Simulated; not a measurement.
# Single-point calculation of NbP$_{2}$

The run: single-point calculation of NbP$_{2}$ (C2/m, 6 atoms in the cell). Method and program: DFT r2SCAN, scalar-relativistic, plane waves, PAW, no spin polarisation.

The structure derives from a Materials Project entry. It belongs to a series of runs on one base structure; here: mixing beta: 0.6. Figures and captions count atoms from 1; the log counts them from 0 in places.

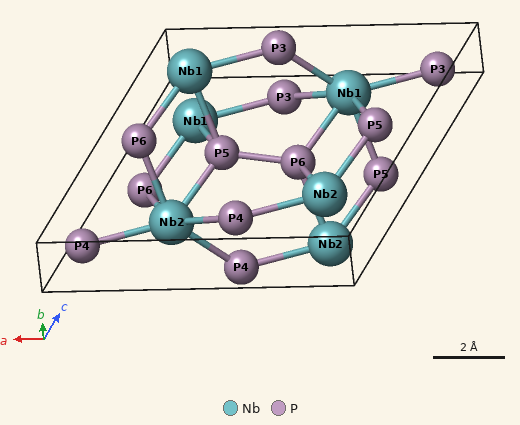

**Figure 1.** The structure (ball-and-stick view of the cell 2 times as large as that of the calculation, set on its symmetry axes, seen at an oblique angle; atoms are numbered from 1 in the order of the input). An atom can appear more than once, as a periodic image.

**Input**
```yaml
crystal:
  lattice:
    - [4.4440017392, -1.6518649596, 0.0]
    - [4.4440017392, 1.6518649596, 0.0]
    - [-3.6822424675, 0.0, 6.6228937678]
  atoms:
    - { symbol: Nb, position: [0.84014981, 0.84014981, 0.79883344] }
    - { symbol: Nb, position: [0.15985019, 0.15985019, 0.20116656] }
    - { symbol: P, position: [0.59729157, 0.59729157, 0.90151873] }
    - { symbol: P, position: [0.40270843, 0.40270843, 0.09848127] }
    - { symbol: P, position: [0.13267672, 0.13267672, 0.52639047] }
    - { symbol: P, position: [0.86732328, 0.86732328, 0.47360953] }
basis:
  ecutwfc: 500
kpoints:
  mp_grid: { grid: [12, 12, 6] }
hamiltonian:
  xc: r2scan
scf:
  occupations: { method: gaussian, width: 0.1 }
  mixing: { beta: 0.6 }
  max_iter: 120
  lower_state_search: "off"
  initial_density: { chi_scale: 0, normalization: atom }
output:
  forces: true
  stress: true
  eigenvalues: true
```

Hardware: 1 thread of Intel Xeon @ 2.50GHz (Skylake/Cascade Lake), 189 GiB of memory available, shared host.

Launched with:
```bash
dft run input.yaml --threads 1 --pin off --max-ram 2560MiB --backend cpu --events-out ev --progress --plain --runs-dir out
```

**What the program printed**
```
Engine: dft, x86_64-unknown-linux-gnu
Pseudopotentials: kind: paw
Pseudopotential: Nb, paw, valence charge 13, recommended cutoff 500 eV (meta_gga), Nb.paw
Pseudopotential: P, paw, valence charge 5, recommended cutoff 500 eV (meta_gga), P.paw
Functional definition: r2SCAN
  parameter k0 = 0.174
  parameter k1 = 0.065
  parameter a1 = 4.9479
  exchange = r2scan_x(k0 = k0, k1 = k1, a1 = a1)
  correlation = r2scan_c
Crystal: 6 atoms, lattice volume = 97.236 Å³
Basis set: ecut = 500 eV, 2473 PW (Γ), exchange–correlation on 144×144×240 points (64 copies of the dense FFT grid, shifted against one another)
Bands: 29, of which v1, the nominal top of the filled ones, is band 23 counted from 1 (22 counted from 0)
Symmetry: 4 space group operations
Space group: C2/m (ITA 12), of the structure as read, at distance tolerance 4.6e-5 Å
k-points: 242 of 864
Non-local potential: Nb, projectors of the file, l = 0: 3, l = 1: 2, l = 2: 2, l = 3: 1
Non-local potential: P, projectors of the file, l = 0: 2, l = 1: 2, l = 2: 2
PAW form: soft (Blöchl's): semilocal exchange-correlation on the pseudo side does not see the compensation charge
PAW frozen core: Nb, regenerated for the run's functional (the file was generated under x = pbe(κ = 0.804, μ = 0.2195149727645171), c = pbe(β = 0.06672455060314922))
PAW frozen core: P, regenerated for the run's functional (the file was generated under x = pbe(κ = 0.804, μ = 0.2195149727645171), c = pbe(β = 0.06672455060314922))
PAW one-centre angular grid: Nb, 590 points (default); XC on 160 Gauss nodes
PAW one-centre angular grid: P, 302 points (default); XC on 160 Gauss nodes
Initial density: superposition of atomic densities (neutral atoms: chi_scale 0, normalization atom)
Initial wavefunctions: pseudopotential atomic-orbital guess
Functional: x = r2scan, c = r2scan; τ floored in thin density (d = 2e-4 eV/Å³)
SCF iter   1: F=-12162.802150 eV  HF=-12170.366330 eV  |F-HF|=7.56e0  |Δ(HF+E_count)|=         —  Δρ=8.01e-2  dr2=1.00e1  dr2_τ=3.55e-1  ethr=3.10e-3  ⟨swp⟩=6.5  Hψ=34719  notcnv=0
preconditioner: auto → Kerker (q_TF=auto, 2.408 Å⁻¹)  [metal: Δε(μ)=0.059 eV  Ē_g=8.163 eV  σ=0.100 eV  W_gap=0.32  n_scr=20 (ndim 8)  ℏωp=20.6 eV  f_vac=0.000  D(μ)=0.25/eV (n_scr^D=0)]
SCF iter   2: F=-12168.416037 eV  HF=-12168.462477 eV  |F-HF|=4.64e-2  |Δ(HF+E_count)|=    1.90e0  Δρ=2.76e-2  dr2=5.93e-1  dr2_τ=3.22e-1  ethr=3.10e-3  ⟨swp⟩=3.0  Hψ=17608  notcnv=0  defer=383
SCF iter   3: F=-12168.493553 eV  HF=-12168.522876 eV  |F-HF|=2.93e-2  |Δ(HF+E_count)|=   6.04e-2  Δρ=1.32e-2  dr2=1.70e-1  dr2_τ=3.15e-3  ethr=1.29e-3  ⟨swp⟩=3.0  Hψ=13081  notcnv=0  defer=383
SCF iter   4: F=-12168.541021 eV  HF=-12168.542005 eV  |F-HF|=9.83e-4  |Δ(HF+E_count)|=   1.91e-2  Δρ=2.47e-3  dr2=8.27e-3  dr2_τ=2.58e-4  ethr=3.70e-4  ⟨swp⟩=2.8  Hψ=11940  notcnv=0  defer=383
SCF iter   5: F=-12168.543051 eV  HF=-12168.543478 eV  |F-HF|=4.27e-4  |Δ(HF+E_count)|=   1.47e-3  Δρ=6.12e-4  dr2=8.59e-4  dr2_τ=2.64e-5  ethr=1.80e-5  ⟨swp⟩=2.3  Hψ=12213  notcnv=0  defer=383
SCF iter   6: F=-12168.543500 eV  HF=-12168.543502 eV  |F-HF|=2.37e-6  |Δ(HF+E_count)|=   2.44e-5  Δρ=1.03e-4  dr2=1.78e-5  dr2_τ=2.39e-6  ethr=1.87e-6  ⟨swp⟩=2.0  Hψ=9768  notcnv=0  defer=383
SCF iter   7: F=-12168.543467 eV  HF=-12168.543467 eV  |F-HF|=9.37e-8  |Δ(HF+E_count)|=   3.55e-5  Δρ=2.61e-5  dr2=1.23e-6  dr2_τ=6.04e-8  ethr=3.86e-8  ⟨swp⟩=2.0  Hψ=10665  notcnv=0  defer=381
SCF iter   8: F=-12168.543467 eV  HF=-12168.543467 eV  |F-HF|=2.52e-9  |Δ(HF+E_count)|=   3.16e-7  Δρ=7.85e-6  dr2=9.67e-8  dr2_τ=5.77e-9  ethr=2.17e-10  ⟨swp⟩=12.7  Hψ=38983  notcnv=0
SCF 1 converged in 8 iterations: F = -12168.543467 eV  dr2 = 9.67e-8
  greatest PAW one-centre occupation: 1.000 electrons in one spin orbital (limit 2), on the Nb atom at site 1 (counted from 0), in its partial waves of l = 0
```

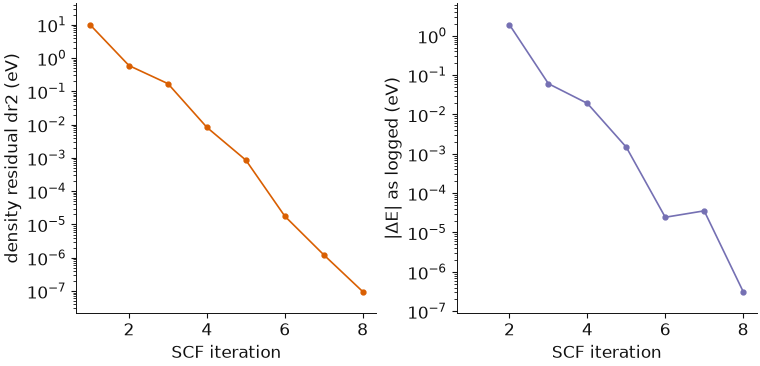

**Figure 2.** Convergence of the self-consistent field: density residual dr2 and size of the energy change against the SCF iteration. The residual falls at every step.

```
SCF converged after 8 iterations
Free energy (F): -12168.543467 eV
Harris-Foulkes:  -12168.543467 eV  (|F-HF|=2.52e-9)
Internal energy: -12168.542377 eV  (E = F + TS)
E sigma→0 (E₀):  -12168.542922 eV
Entropy (-TS):   -0.001090 eV (-0.182 meV/atom)
Fermi energy:    12.715388 eV
--- Per-component energies (eV) ---
  E_band       = -180.861981
  E_kinetic    = 1072.112556
  E_local      = -2136.425171  (includes V_loc(G=0)·N_el)
  E_nonlocal   = 367.953585
  E_hartree    = 729.443253
  E_xc         = -576.632349
  E_vxc        = -738.534492  (∫ρ·V_xc dr)
  E_paw        = -8482.503891  (= ΣΔE_a)
  E_vpaw       = -246.100167  (= ΣTr[D̂ρ^β])
  E_aug_tail   = 0.000009  (compensation charges beyond the density's cutoff)
  E_vtau       = 41.249002  (kinetic-family band-sum trace: ∫τ·v_τ [+ j·A + Jᵃ·Aᵃ] dr)
  E_ewald      = -3141.742139
  E_core_change = -0.748230  (= ΣΔE_core)
  E_smearing   = -0.001090  (= −TS)
  E_closure    = 0.000000  (closes the sum)
  Σ components = -12168.543467   (vs F -12168.543467, Δ=0.00e0)
--- Forces (eV/Å), atoms counted from 1 ---
  atom   1  Nb     0.00310979     0.00000000     0.05106260
  atom   2  Nb    -0.00310979     0.00000000    -0.05106260
  atom   3  P     -0.06142185     0.00000000     0.03465861
  atom   4  P      0.06142185     0.00000000    -0.03465861
  atom   5  P      0.09996235     0.00000000     0.02195294
  atom   6  P     -0.09996235     0.00000000    -0.02195294
  max |Σ_I F_I| component: 1.39e-17 eV/Å
--- Stress (GPa, compression-positive) ---
       -0.911478       0.000000       0.046680
        0.000000      -1.226663       0.000000
        0.046680       0.000000      -1.380640
  P = ⅓ Tr σ = -1.1729 GPa (-11.729 kbar)
--- Band table (eV; the first three rows and the last of 242) ---
  k-point 0: bands = ["-43.9689", "-43.9318", "-19.5548", "-19.3718", "-19.3321", "-19.2449", "-19.2067", "-19.1633", "-1.4966", "0.5407", "2.8333", "4.7846", "6.2105", "7.4149", "7.4463", "10.0551", "10.3601", "10.6071", "10.6731", "10.6836", "11.5493", "11.7380", "12.3980", "13.3977", "14.1975", "14.3197", "15.5783", "16.4572", "16.8646"]
  k-point 1: bands = ["-43.9687", "-43.9319", "-19.5500", "-19.3741", "-19.3317", "-19.2454", "-19.2062", "-19.1664", "-1.4127", "0.3383", "2.9500", "4.7853", "6.2613", "7.3865", "7.6384", "9.9574", "10.1122", "10.2991", "10.7740", "10.9034", "11.6830", "11.7018", "12.2177", "13.7141", "13.9491", "14.3881", "15.6231", "16.5150", "16.7151"]
  k-point 2: bands = ["-43.9684", "-43.9322", "-19.5399", "-19.3795", "-19.3308", "-19.2464", "-19.2052", "-19.1728", "-1.1847", "-0.0873", "3.1336", "4.7818", "6.4704", "7.3281", "7.9940", "9.2887", "10.2023", "10.2684", "10.7376", "10.8287", "11.5979", "11.8973", "12.1752", "13.2139", "14.3973", "14.8662", "15.6602", "16.1787", "16.2935"]
  k-point 241: bands = ["-43.9681", "-43.9320", "-19.5524", "-19.4017", "-19.3302", "-19.2473", "-19.2060", "-19.1660", "0.1114", "0.6610", "1.4800", "2.2463", "6.9253", "6.9284", "10.2045", "10.3589", "10.6089", "10.6872", "10.8404", "11.4813", "11.8734", "12.0568", "12.7432", "13.2578", "14.2282", "14.3874", "14.8959", "15.9180", "16.0180"]
```

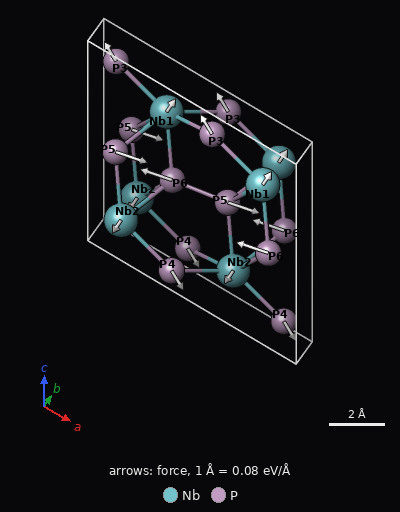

**Figure 3.** Forces on the atoms as white arrows (ball-and-stick view of the cell 2 times as large as that of the calculation, set on its symmetry axes, seen slightly off an axis; atoms are numbered from 1 in the order of the input). The largest act on P5, P6 (0.10 eV/Å); P3, P4 (0.07 eV/Å); Nb1, Nb2 (0.05 eV/Å). The geometry is not a stationary point of this energy.

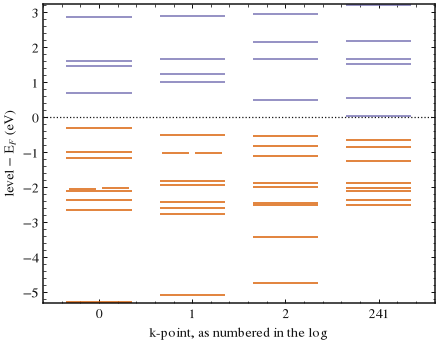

**Figure 4.** Kohn–Sham levels near the Fermi level (dotted) at the few k-points that the log prints; levels within 0.02 eV of each other stand side by side. The system is metallic on the full mesh.

**Key numbers**

- outcome: converged
- space group (tolerance 0.01 Å): C2/m (12)
- electrons treated: 46
- free energy: −12168.5435 eV
- Fermi energy: 12.715 eV
- gap on the k-point mesh: none (metallic)
- pressure: −1.17 GPa
- largest force (length of the vector): 0.102 eV/Å
- wall time: 2.7 min
- peak memory: 1.1 GiB
